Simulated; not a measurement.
# Sb_i (4-fold void) (+2) in a 88-atom cell of Li5SbO5 (C2/m)

Wanted: the geometry of Sb_i (4-fold void) at charge +2 in Li5SbO5 (C2/m), and the states that it brings. We take a cell of 88 host atoms with 1 Sb put in.

Program: an electronic-structure code. Level of theory: plane-wave PAW DFT, PBEsol; relaxation and single points of a defect supercell at fixed charge in a uniform background. Results are calculated unless marked as measured.

**1. The structure**

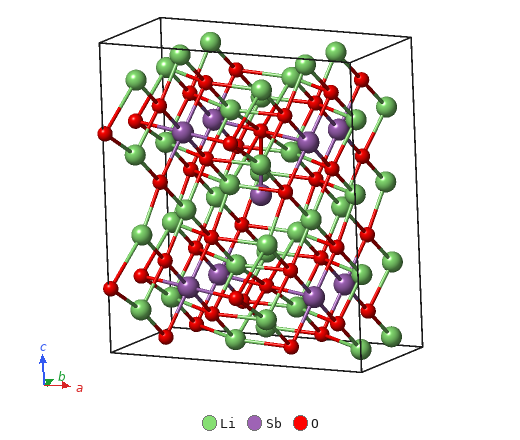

The starting structure, seen slightly off an axis (lithium green, antimony purple, oxygen red).

The cell holds 89 atoms: 40 Li, 9 Sb and 40 O. Cell: a = 10.478 Å, b = 10.478 Å, c = 11.601 Å, α = 107.4°, β = 107.4°, γ = 45.2°. It derives from Li5SbO5 (space group C2/m). Nearest the centre at fractional (0.243, 0.243, 0.294): Sb89 at 0.00 Å, Li1 at 2.08 Å, Li3 at 2.08 Å, Li24 at 2.09 Å, Li46 at 2.09 Å, O19 at 2.35 Å, Li4 at 2.59 Å, O53 at 2.60 Å. The cell carries charge +2.

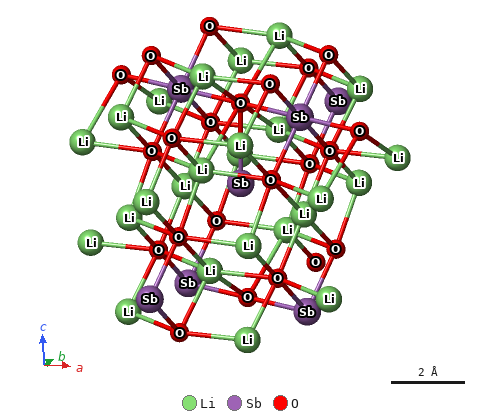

The atoms within 5 Å of the centre.

Screening for the image-charge correction: ε∞ = (3.28, 3.42, 3.24), ε0 = principal values (10.17, 11.71, 14.19), from a response run on this crystal (DFPT, PBEsol) at that run's own cell.

The cell's shortest repeat is 8.1 Å.

The run is spin-polarised, with the moment locked to 1 μB.

**2. Relaxation, PBEsol**

Each atom starts 0.05 Å or so off its site in a random direction: a symmetric start keeps its symmetry, and would miss off-centre moves and Jahn–Teller distortions. Forces are taken at one point at (¼, ¼, ¼). The cell holds 2 electrons fewer than the neutral one, with a uniform background that keeps it neutral on the whole. The electron count is odd, so at least one spin is unpaired; this run locks the moment at 1 μB.

File qp2_M1.relax/input.yaml:

```yaml
crystal:
  lattice:
    - [9.67252098, -4.02857631, -0.00426999]
    - [9.67252098, 4.02857631, -0.00426999]
    - [-3.76185093, 0.0, 10.97365032]
  atoms:
    - { symbol: Li, position: [0.14416166, 0.14416166, 0.32854629] }
    - { symbol: Li, position: [0.0, 0.0, 0.25] }
    - { symbol: Li, position: [0.34427385, 0.34427385, 0.43001391] }
    - { symbol: Li, position: [0.15572615, 0.15572615, 0.06998609] }
    - { symbol: Li, position: [0.35583834, 0.35583834, 0.17145371] }
    - { symbol: Sb, position: [0.0, 0.0, 0.0] }
    - { symbol: O, position: [0.07251339, 0.07251339, 0.41288109] }
    - { symbol: O, position: [0.25, 0.25, 0.0] }
    - { symbol: O, position: [0.42104472, 0.42104472, 0.34073076] }
    - { symbol: O, position: [0.07895528, 0.07895528, 0.15926924] }
    - { symbol: O, position: [0.42748661, 0.42748661, 0.08711891] }
    - { symbol: Li, position: [0.14416166, 0.14416166, 0.82854629] }
    - { symbol: Li, position: [0.0, 0.0, 0.75] }
    - { symbol: Li, position: [0.34427385, 0.34427385, 0.93001391] }
    - { symbol: Li, position: [0.15572615, 0.15572615, 0.56998609] }
    - { symbol: Li, position: [0.35583834, 0.35583834, 0.67145371] }
    - { symbol: Sb, position: [0.0, 0.0, 0.5] }
    - { symbol: O, position: [0.07251339, 0.07251339, 0.91288109] }
    - { symbol: O, position: [0.25, 0.25, 0.5] }
    - { symbol: O, position: [0.42104472, 0.42104472, 0.84073076] }
    - { symbol: O, position: [0.07895528, 0.07895528, 0.65926924] }
    - { symbol: O, position: [0.42748661, 0.42748661, 0.58711891] }
    - { symbol: Li, position: [0.14416166, 0.64416166, 0.32854629] }
    - { symbol: Li, position: [0.0, 0.5, 0.25] }
    - { symbol: Li, position: [0.34427385, 0.84427385, 0.43001391] }
    - { symbol: Li, position: [0.15572615, 0.65572615, 0.06998609] }
    - { symbol: Li, position: [0.35583834, 0.85583834, 0.17145371] }
    - { symbol: Sb, position: [0.0, 0.5, 0.0] }
    - { symbol: O, position: [0.07251339, 0.57251339, 0.41288109] }
    - { symbol: O, position: [0.25, 0.75, 0.0] }
    - { symbol: O, position: [0.42104472, 0.92104472, 0.34073076] }
    - { symbol: O, position: [0.07895528, 0.57895528, 0.15926924] }
    - { symbol: O, position: [0.42748661, 0.92748661, 0.08711891] }
    - { symbol: Li, position: [0.14416166, 0.64416166, 0.82854629] }
    - { symbol: Li, position: [0.0, 0.5, 0.75] }
    - { symbol: Li, position: [0.34427385, 0.84427385, 0.93001391] }
    - { symbol: Li, position: [0.15572615, 0.65572615, 0.56998609] }
    - { symbol: Li, position: [0.35583834, 0.85583834, 0.67145371] }
    - { symbol: Sb, position: [0.0, 0.5, 0.5] }
    - { symbol: O, position: [0.07251339, 0.57251339, 0.91288109] }
    - { symbol: O, position: [0.25, 0.75, 0.5] }
    - { symbol: O, position: [0.42104472, 0.92104472, 0.84073076] }
    - { symbol: O, position: [0.07895528, 0.57895528, 0.65926924] }
    - { symbol: O, position: [0.42748661, 0.92748661, 0.58711891] }
    - { symbol: Li, position: [0.64416166, 0.14416166, 0.32854629] }
    - { symbol: Li, position: [0.5, 0.0, 0.25] }
    - { symbol: Li, position: [0.84427385, 0.34427385, 0.43001391] }
    - { symbol: Li, position: [0.65572615, 0.15572615, 0.06998609] }
    - { symbol: Li, position: [0.85583834, 0.35583834, 0.17145371] }
    - { symbol: Sb, position: [0.5, 0.0, 0.0] }
    - { symbol: O, position: [0.57251339, 0.07251339, 0.41288109] }
    - { symbol: O, position: [0.75, 0.25, 0.0] }
    - { symbol: O, position: [0.92104472, 0.42104472, 0.34073076] }
    - { symbol: O, position: [0.57895528, 0.07895528, 0.15926924] }
    - { symbol: O, position: [0.92748661, 0.42748661, 0.08711891] }
    - { symbol: Li, position: [0.64416166, 0.14416166, 0.82854629] }
    - { symbol: Li, position: [0.5, 0.0, 0.75] }
    - { symbol: Li, position: [0.84427385, 0.34427385, 0.93001391] }
    - { symbol: Li, position: [0.65572615, 0.15572615, 0.56998609] }
    - { symbol: Li, position: [0.85583834, 0.35583834, 0.67145371] }
    - { symbol: Sb, position: [0.5, 0.0, 0.5] }
    - { symbol: O, position: [0.57251339, 0.07251339, 0.91288109] }
    - { symbol: O, position: [0.75, 0.25, 0.5] }
    - { symbol: O, position: [0.92104472, 0.42104472, 0.84073076] }
    - { symbol: O, position: [0.57895528, 0.07895528, 0.65926924] }
    - { symbol: O, position: [0.92748661, 0.42748661, 0.58711891] }
    - { symbol: Li, position: [0.64416166, 0.64416166, 0.32854629] }
    - { symbol: Li, position: [0.5, 0.5, 0.25] }
    - { symbol: Li, position: [0.84427385, 0.84427385, 0.43001391] }
    - { symbol: Li, position: [0.65572615, 0.65572615, 0.06998609] }
    - { symbol: Li, position: [0.85583834, 0.85583834, 0.17145371] }
    - { symbol: Sb, position: [0.5, 0.5, 0.0] }
    - { symbol: O, position: [0.57251339, 0.57251339, 0.41288109] }
    - { symbol: O, position: [0.75, 0.75, 0.0] }
    - { symbol: O, position: [0.92104472, 0.92104472, 0.34073076] }
    - { symbol: O, position: [0.57895528, 0.57895528, 0.15926924] }
    - { symbol: O, position: [0.92748661, 0.92748661, 0.08711891] }
    - { symbol: Li, position: [0.64416166, 0.64416166, 0.82854629] }
    - { symbol: Li, position: [0.5, 0.5, 0.75] }
    - { symbol: Li, position: [0.84427385, 0.84427385, 0.93001391] }
    - { symbol: Li, position: [0.65572615, 0.65572615, 0.56998609] }
    - { symbol: Li, position: [0.85583834, 0.85583834, 0.67145371] }
    - { symbol: Sb, position: [0.5, 0.5, 0.5] }
    - { symbol: O, position: [0.57251339, 0.57251339, 0.91288109] }
    - { symbol: O, position: [0.75, 0.75, 0.5] }
    - { symbol: O, position: [0.92104472, 0.92104472, 0.84073076] }
    - { symbol: O, position: [0.57895528, 0.57895528, 0.65926924] }
    - { symbol: O, position: [0.92748661, 0.92748661, 0.58711891] }
    - { symbol: Sb, position: [0.242796, 0.242796, 0.293623] }
  host:
    repeats: [2, 2, 2]
    atoms:
      - { symbol: Li, position: [0.28832333, 0.28832333, 0.65709259] }
      - { symbol: Li, position: [0.0, 0.0, 0.5] }
      # ... 9 more atoms of the perfect host
total_charge: 2
basis:
  ecutwfc: 420
  xc_grid: 2
hamiltonian:
  xc: pbesol
kpoints:
  mp_grid: { grid: [1, 1, 1], shift: [0.25, 0.25, 0.25] }
magnetization:
  spin_polarized: true
  initial_magnetization: 1
  spin_locking: { lock_magnetization: hard }
scf:
  occupations: { method: fixed }
  max_iter: 80
output:
  forces: true
  charged_corrections:
    epsilon: [3.28, 3.42, 3.24]
    static_epsilon: [[14.06, 0.0, 0.71], [0.0, 11.71, 0.0], [0.71, 0.0, 10.3]]
    defect_position: [0.242796, 0.242796, 0.293623]
relax:
  f_tol: 0.02
  max_steps: 80
  random_displacement: { amplitude: 0.05, seed: 3336 }
checkpoint:
  write: "../qp2_M1.relax.run"
  compress: false
  write_wavefunctions: true
  write_every: 100000
```

Run with:

```sh
dft run input.yaml --threads 4 --pin off --max-ram 7536MiB --backend cpu --events-out ev --progress --plain --runs-dir out
```

Numbers of over 12 decimals in the logs are rounded to 6 here.

What it wrote:

```text
[... repeated set-up lines and file paths are left out, and long positions are rounded to six places ...]
Engine: dft, aarch64-unknown-linux-gnu
Pseudopotentials: kind: paw
Pseudopotential: Li, paw, valence charge 3, recommended cutoff 420 eV (normal), Li.paw
Pseudopotential: Sb, paw, valence charge 15, recommended cutoff 420 eV (normal), Sb.paw
Pseudopotential: O, paw, valence charge 6, recommended cutoff 420 eV (normal), O.paw
Functional definition: PBEsol
  exchange = pbesol_x
  correlation = pbesol_c
Crystal: 89 atoms, lattice volume = 855.080 Å³
Basis set: ecut = 420 eV, 16739 PW (Γ), exchange–correlation on 144×144×160 points (8 copies of the dense FFT grid, shifted against one another)
Bands: 336, of which v1, the nominal top of the filled ones, is band 247 counted from 1 (246 counted from 0)
Symmetry: 1 space group operations
k-points: 1
Non-local potential: Li, projectors of the file, l = 0: 3, l = 1: 2, l = 2: 1
Non-local potential: Sb, projectors of the file, l = 0: 2, l = 1: 2, l = 2: 2, l = 3: 2
Non-local potential: O, projectors of the file, l = 0: 2, l = 1: 2, l = 2: 1
PAW form: soft (Blöchl's): semilocal exchange-correlation on the pseudo side does not see the compensation charge
PAW frozen core: Sb, regenerated for the run's functional, and the local potential with it (the file was generated under x = pbe(κ = 0.804, μ = 0.219515), c = pbe(β = 0.066725))
PAW frozen core: O, regenerated for the run's functional, and the local potential with it (the file was generated under x = pbe(κ = 0.804, μ = 0.219515), c = pbe(β = 0.066725))
PAW one-centre angular grid: Li, 110 points (default); XC on 64 Gauss nodes
PAW one-centre angular grid: Sb, 590 points (default); XC on 64 Gauss nodes
PAW one-centre angular grid: O, 110 points (default); XC on 64 Gauss nodes
Initial density: superposition of atomic densities (chi_scale 0.1, normalization cell, long waves kept (reshape's long-wave potential 0.39 eV rms))
Starting moments: Σ|m| = 1 μB on 89 of 89 sites
Initial wavefunctions: pseudopotential atomic-orbital guess
Functional: x = pbesol(κ = 0.804, μ = 0.123457), c = pbesol(β = 0.046)
SCF iter   1: F=—  HF=-88316.404562 eV  |F-HF|=—  |Δ(HF+E_count)|=         —  Δρ=4.46e-2 (↑4.06e-2 ↓4.46e-2)  dr2=7.38e1  dr2_m=4.91e-1  M=1.000 μB ∫|m|=1.036 μB  β_m=0.30  ethr=3.10e-3  ⟨swp⟩=4.0  Hψ=1956  notcnv=0  defer=174
preconditioner: auto → Resta (q_TF=auto, 2.489 Å⁻¹)  ε∞=3.1  [insulator: Δε(μ)=0.101 eV  Ē_g=15.584 eV  n_scr=214 (ndim 8)  ℏωp=22.8 eV  f_vac=0.000  ε∞_Penn≈3.1]
spin=Collinear: Resta preconditioning applied to the charge; magnetization (m = ρ↑ − ρ↓) channel mixes plain (no charge-response kernel on spin).
SCF iter   2: F=—  HF=-88303.983300 eV  |F-HF|=—  |Δ(HF+E_count)|=    1.24e1  Δρ=2.83e-2 (↑2.66e-2 ↓2.83e-2)  dr2=2.32e1  dr2_m=1.27e-1  M=1.000 μB ∫|m|=1.064 μB  β_m=0.42  ethr=3.10e-3  ⟨swp⟩=3.0  Hψ=1110  notcnv=0  defer=175
SCF iter   3: F=—  HF=-88298.633345 eV  |F-HF|=—  |Δ(HF+E_count)|=    5.35e0  Δρ=1.44e-2 (↑1.44e-2 ↓1.43e-2)  dr2=6.52e0  dr2_m=2.40e-2  M=1.000 μB ∫|m|=1.096 μB  β_m=0.50  ethr=3.10e-3  ⟨swp⟩=2.5  Hψ=789  notcnv=0  defer=174
SCF iter   4: F=—  HF=-88297.135297 eV  |F-HF|=—  |Δ(HF+E_count)|=    1.50e0  Δρ=4.17e-3 (↑3.94e-3 ↓4.17e-3)  dr2=8.14e-1  dr2_m=2.87e-3  M=1.000 μB ∫|m|=1.079 μB  β_m=0.56  ethr=1.32e-3  ⟨swp⟩=3.0  Hψ=1105  notcnv=0  defer=175
SCF iter   5: F=—  HF=-88297.093027 eV  |F-HF|=—  |Δ(HF+E_count)|=   4.23e-2  Δρ=2.07e-3 (↑1.72e-3 ↓2.07e-3)  dr2=1.71e-1  dr2_m=2.50e-3  M=1.000 μB ∫|m|=1.087 μB  β_m=0.73  ethr=1.65e-4  ⟨swp⟩=2.0  Hψ=710  notcnv=0  defer=175
SCF iter   6: F=—  HF=-88297.136821 eV  |F-HF|=—  |Δ(HF+E_count)|=   4.38e-2  Δρ=1.69e-3 (↑1.69e-3 ↓1.69e-3)  dr2=9.45e-2  dr2_m=1.88e-4  M=1.000 μB ∫|m|=1.075 μB  β_m=0.64  ethr=3.48e-5  ⟨swp⟩=3.0  Hψ=831  notcnv=0  defer=175
SCF iter   7: F=—  HF=-88297.134170 eV  |F-HF|=—  |Δ(HF+E_count)|=   2.65e-3  Δρ=4.27e-4 (↑4.27e-4 ↓4.13e-4)  dr2=7.10e-3  dr2_m=2.16e-5  M=1.000 μB ∫|m|=1.072 μB  β_m=0.69  ethr=1.92e-5  ⟨swp⟩=3.0  Hψ=1003  notcnv=0  defer=175
SCF iter   8: F=—  HF=-88297.137794 eV  |F-HF|=—  |Δ(HF+E_count)|=   3.62e-3  Δρ=3.22e-4 (↑3.22e-4 ↓3.18e-4)  dr2=3.50e-3  dr2_m=8.55e-6  M=1.000 μB ∫|m|=1.070 μB  β_m=0.64  ethr=1.44e-6  ⟨swp⟩=2.0  Hψ=830  notcnv=0  defer=175
SCF iter   9: F=—  HF=-88297.138943 eV  |F-HF|=—  |Δ(HF+E_count)|=   1.15e-3  Δρ=8.16e-5 (↑7.46e-5 ↓8.16e-5)  dr2=1.93e-4  dr2_m=2.67e-6  M=1.000 μB ∫|m|=1.069 μB  β_m=0.71  ethr=7.10e-7  ⟨swp⟩=2.0  Hψ=828  notcnv=0  defer=175
SCF iter  10: F=—  HF=-88297.139181 eV  |F-HF|=—  |Δ(HF+E_count)|=   2.38e-4  Δρ=5.13e-5 (↑5.13e-5 ↓5.12e-5)  dr2=7.70e-5  dr2_m=4.45e-7  M=1.000 μB ∫|m|=1.069 μB  β_m=0.65  ethr=3.92e-8  ⟨swp⟩=2.0  Hψ=823  notcnv=0  defer=175
SCF iter  11: F=—  HF=-88297.139199 eV  |F-HF|=—  |Δ(HF+E_count)|=   1.83e-5  Δρ=1.86e-5 (↑1.83e-5 ↓1.86e-5)  dr2=1.05e-5  dr2_m=1.59e-7  M=1.000 μB ∫|m|=1.069 μB  β_m=0.68  ethr=1.56e-8  ⟨swp⟩=2.0  Hψ=826  notcnv=0  defer=175
SCF iter  12: F=-88297.139207 eV  HF=-88297.139208 eV  |F-HF|=4.53e-7  |Δ(HF+E_count)|=   8.96e-6  Δρ=1.03e-5 (↑1.03e-5 ↓9.18e-6)  dr2=2.72e-6  dr2_m=1.72e-8  M=1.000 μB ∫|m|=1.069 μB  ethr=2.03e-9  ⟨swp⟩=3.0  Hψ=1496  notcnv=0
[...]
relax step  14: F+E_penalty+E_count = -88303.84388597 eV  Δ(F+E_penalty+E_count) = -2.098e-2 eV  max|allowed force component| = 1.495e-1 eV/Å  Δτ_max = 0.1843 Å  (8 SCF iters, dr2 threshold 3.69e-6 eV, accepted)
relax step  15: F+E_penalty+E_count = -88303.86948157 eV  Δ(F+E_penalty+E_count) = -2.560e-2 eV  max|allowed force component| = 2.121e-1 eV/Å  Δτ_max = 0.1968 Å  (7 SCF iters, dr2 threshold 2.23e-5 eV, accepted)
relax step  16: F+E_penalty+E_count = -88303.88056142 eV  Δ(F+E_penalty+E_count) = -1.108e-2 eV  max|allowed force component| = 2.710e-1 eV/Å  Δτ_max = 0.0908 Å  (6 SCF iters, dr2 threshold 4.50e-5 eV, accepted)
relax step  17: F+E_penalty+E_count = -88303.89267109 eV  Δ(F+E_penalty+E_count) = -1.211e-2 eV  max|allowed force component| = 1.107e-1 eV/Å  Δτ_max = 0.0449 Å  (5 SCF iters, dr2 threshold 7.34e-5 eV, accepted)
relax step  18: F+E_penalty+E_count = -88303.89675111 eV  Δ(F+E_penalty+E_count) = -4.080e-3 eV  max|allowed force component| = 4.446e-2 eV/Å  Δτ_max = 0.0202 Å  (6 SCF iters, dr2 threshold 2.05e-6 eV, accepted)
relax step  19: F+E_penalty+E_count = -88303.89739613 eV  Δ(F+E_penalty+E_count) = -6.450e-4 eV  max|allowed force component| = 3.363e-2 eV/Å  Δτ_max = 0.0098 Å  (7 SCF iters, accepted)
[...]
relax step  20: F+E_penalty+E_count = -88303.89759149 eV  Δ(F+E_penalty+E_count) = -1.954e-4 eV  max|allowed force component| = 1.140e-2 eV/Å  Δτ_max = 0.0070 Å  (7 SCF iters, accepted)
NSCF: frozen V_eff on 1 k-points
the band table was solved once a step of the walk had ended and its energy, with any forces and stress, was formed, with the checks that follow a solve (3057 applications of the Hamiltonian). They found nothing against the state; [...]
SCF converged after 7 iterations
Stability checked in part: among states of this total moment the steps that led to this state did not find it unstable. No probe was made; neither looks for a lower state of another moment (fixed_total_moment; see scf.lower_state_search)
Magnetization: 1.0000 μB (247.0000 up, 246.0000 down)
Absolute magnetization: 1.0680 μB (∫|ρ↑−ρ↓|, with the PAW one-centre terms)
Spin contamination: 0.0018 ħ² per cell (⟨S²⟩ above its minimum at these occupations)
Per-site moments (μB) at R_I (Å): [(0.00452343, 0.769294), (0.000230669, 0.792635), (0.000576249, 0.802359), [... 86 left out ...]
Free energy (F): -88303.897591 eV
Harris-Foulkes:  -88303.897591 eV  (|F-HF|=6.40e-9)
Internal energy: -88303.897591 eV  (E = F + TS)
E sigma→0 (E₀):  -88303.897591 eV
Fermi energy:    7.972417 (↑ 7.972417, ↓ 5.360333) eV
--- Per-component energies (eV) ---
  E_band       = -5096.821430
  E_kinetic    = 9827.646296
  E_local      = -36980.179851  (includes V_loc(G=0)·N_el)
  E_nonlocal   = 3964.122185
  E_hartree    = 14884.583920
  E_xc         = -4605.643654
  E_vxc        = -5203.021885  (∫ρ·V_xc dr)
  E_paw        = -47455.329603  (= ΣΔE_a)
  E_vpaw       = -6474.651679  (= ΣTr[D̂ρ^β])
  E_aug_tail   = 0.098153  (compensation charges beyond the density's cutoff)
  E_ewald      = -27943.593267
  E_core_change = 4.398229  (= ΣΔE_core)
  E_smearing   = -0.000000  (= −TS)
  E_closure    = -0.000000  (closes the sum)
  E_deformation_potential = 34.006739  (in the stress; not in F)
  Σ components = -88303.897591   (vs F -88303.897591, Δ=0.00e0)
--- Forces (eV/Å), atoms counted from 1 ---
  atom   1  Li     0.00210887    -0.00081324     0.00010021
  atom   2  Li    -0.00187996     0.00179934     0.00032529
  atom   3  Li    -0.00007009     0.00121489     0.00132102
  atom   4  Li     0.00249118     0.00116092    -0.00383581
  [... 14 atoms left out ...]
  atom  19  O     -0.00237202     0.00398210    -0.00171236
  [... 4 atoms left out ...]
  atom  24  Li     0.00130652    -0.00022316     0.00143717
  [... 4 atoms left out ...]
  atom  29  O     -0.00271184    -0.00103652     0.00073674
  [... 1 atom left out ...]
  atom  31  O     -0.00928628     0.00243902     0.00296187
  [... 14 atoms left out ...]
  atom  46  Li    -0.00371797    -0.00362985     0.01077453
  [... 6 atoms left out ...]
  atom  53  O     -0.00173552    -0.00200909     0.00073940
  [... 35 atoms left out ...]
  atom  89  Sb    -0.00405352    -0.00054555     0.00706541
  max |Σ_I F_I| component: 4.51e-5 eV/Å
--- Charged-cell corrections in eV (Makov–Payne, q = +2.000 e, ε = [[14.060, 0.000, 0.710], [0.000, 11.710, 0.000], [0.710, 0.000, 10.300]]) ---
  F (periodic)     = -88303.897591  (uncorrected; the corrections below are reported, never added to it)
  E_corr1          = +0.696501  (monopole, q²α_M/2ε̄L, of the cell on which ε is isotropic)
  F Makov-Payne    = -88303.201090  (F + E_corr1; no measured alignment; for a localised charge, not one spread in a band: unchecked)
  no potential alignment in this run, which stands beside a crystal: run the host's input off dft write-host-input, and read the two finished runs by dft place-levels (neither reads a slab, a wire or a sheet, whose cell leaves a vacuum)
--- Band table (eV) ---
  k-point 0 ↑: bands = ["-37.9009", "-36.9744", "-36.9579", "-36.9481", [... 328 left out ...] "17.6378", "17.6804", "17.7836", "17.8556"]
  k-point 0 ↓: bands = ["-37.8944", "-36.9751", "-36.9581", "-36.9477", [... 328 left out ...] "17.6579", "17.7034", "17.7989", "17.8823"]
--- Relaxed structure (20 steps of the walk, 19 accepted, 0 SCFs on fresh bases) ---
  F+E_penalty+E_count = -88303.89759149 eV   max|allowed force component| = 1.140e-2 eV/Å
  atoms:
    - { symbol: Li, position: [0.107093, 0.166501, 0.328826] }
    - { symbol: Li, position: [-0.005064, 0.006147, 0.245780] }
    - { symbol: Li, position: [0.331877, 0.364444, 0.437224] }
    - { symbol: Li, position: [0.118064, 0.180370, 0.057443] }
    [... 14 atoms left out ...]
    - { symbol: O, position: [0.252913, 0.246233, 0.477085] }
    [... 4 atoms left out ...]
    - { symbol: Li, position: [0.000393, 0.493510, 0.250101] }
    [... 4 atoms left out ...]
    - { symbol: O, position: [0.060374, 0.582622, 0.415650] }
    [... 1 atom left out ...]
    - { symbol: O, position: [0.427000, 0.922244, 0.336419] }
    [... 14 atoms left out ...]
    - { symbol: Li, position: [0.712259, -0.081196, 0.281469] }
    [... 6 atoms left out ...]
    - { symbol: O, position: [0.906099, 0.432303, 0.343348] }
    [... 35 atoms left out ...]
    - { symbol: Sb, position: [0.354743, 0.113913, 0.246120] }
```

It took 11 min on 4 threads of Arm Neoverse V1, shared host; peak memory 3.3 GiB.

(Part 1 of 2 ends here.)

[Logs are printed without paths, hosts, clocks, repeated set-up lines and the standing remarks that a program may print on its own settings, such as how far it seeks lower states.]

[Hosts, paths, dates, database ids (printed as entryN), source tags and the programs' standing remarks are cut or masked in the printed files.]

[A defect's name tells the site on which it was built; relaxed atoms can leave that site.]

[For some hosts the program warned that the k-mesh of the response run may be too coarse for force constants and the static dielectric constant; such warnings are not shown here.]
